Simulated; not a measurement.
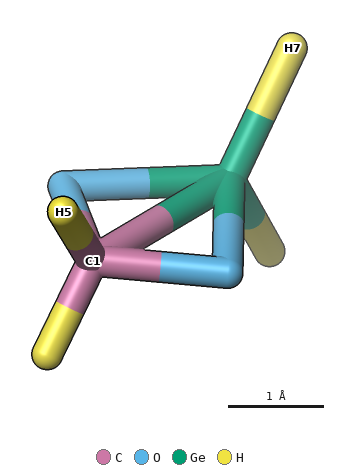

**Figure 1.** The structure (stick view, seen at a tilt; atoms are numbered from 1 in the order of the input). Sticks mark near contacts.

## Single-point calculation of CH4GeO2 (charge +4)

- system: CH4GeO2, charge +4
- method: RKS PBE0-DH/aug-cc-pVDZ

Some settings of this run were made unusual or wrong on purpose. The geometry comes from this level: PBE0-D4/def2-TZVP.

## Input
```yaml
crystal:
  periodic: [false, false, false]
  atoms:
    - {symbol: C, position_ang: [-0.418832, 1.010480, -0.240663]}
    - {symbol: O, position_ang: [0.180785, 0.570363, 0.974129]}
    - {symbol: Ge, position_ang: [0.449612, -1.043208, 0.230898]}
    - {symbol: O, position_ang: [-0.350362, -0.128929, -1.092879]}
    - {symbol: H, position_ang: [0.146576, 1.847269, -0.669121]}
    - {symbol: H, position_ang: [-1.462304, 1.303991, -0.071883]}
    - {symbol: H, position_ang: [1.918888, -1.421679, -0.018471]}
    - {symbol: H, position_ang: [-0.372261, -2.195289, 0.832088]}
basis:
  gaussian: {orbitals: aug-cc-pVDZ}
total_charge: 4
hamiltonian: {xc: {name: PBE0-DH}, pseudopotentials: {relativity: none}}
```

Run on 2 threads of Arm Neoverse V2, 23 GiB of memory available, shared host.

Launched with:
```bash
dft run in.yaml --threads 2 --pin off --events-out ev --progress --plain --max-ram 4352MiB
```

## The program's output
```
Functional definition: PBE0-DH
  name "PBE0-DH"
  cite "Brémond & Adamo, J. Chem. Phys. 135, 024106 (2011) doi:10.1063/1.3604569"
  cite "Perdew, Burke & Ernzerhof, Phys. Rev. Lett. 77, 3865 (1996) doi:10.1103/PhysRevLett.77.3865"
  parameter a = 1/2
  parameter c = 1/8
  exchange = (1 - a)*pbe_x + a*exact_x
  correlation = (1 - c)*pbe_c + c*(mp2_os + mp2_ss)
1420 factors; integrals over basis functions are off by at most 6.4e-4 eV
mean field evaluation 1: about -61527.2882 eV, gradient 1.6e2 eV
mean field evaluation 2: about -61527.4012 eV, gradient 1.6e2 eV
mean field evaluation 4: about -61595.0295 eV, gradient 6.9e1 eV
mean field evaluation 8: about -61605.6812 eV, gradient 6.1e0 eV
mean field evaluation 16: about -61605.7857 eV, gradient 2.4e-2 eV
mean field evaluation 32: about -61607.7096 eV, gradient 3.7e-5 eV
mean field evaluation 64: about -61560.7739 eV, gradient 5.9e1 eV
mean field evaluation 96: about -61571.9712 eV, gradient 1.8e1 eV
mean field -61607.70959213 eV, -2264.0415683052 hartree, gradient 1.5e-6 eV, S^2 0.000000; 4 other end points of the search recorded, 0 dependent functions left out; unrestricted orbitals would lower it
12 core orbitals not correlated: weight in the atoms' cores, before any rotation towards them, 1.000 or more for the frozen orbitals, at most 0.000 for the correlated occupied ones
reference -61607.70961576 eV, -2264.0415691739 hartree; 15, 15 occupied and 114, 114 virtual orbitals, 1420 factors
second order -27.15660329 eV of doubles, -0.00000000 eV of singles
Total energy: -61611.10419117 eV, -2264.1663175193 hartree
```

## Outcome

```csv
quantity,value
outcome,converged
total energy,−61611.1042 eV
mean-field energy,−61607.7096 eV
SCF solution under orbital rotations,stable within restricted orbitals
wall time,20 s (CPU time 38 s)
peak memory,0.46 GiB
```

## Diagnosis

A setting was made wrong on purpose: charge. The run converged all the same; its numbers are those of the faulty input and shouldn't be used.
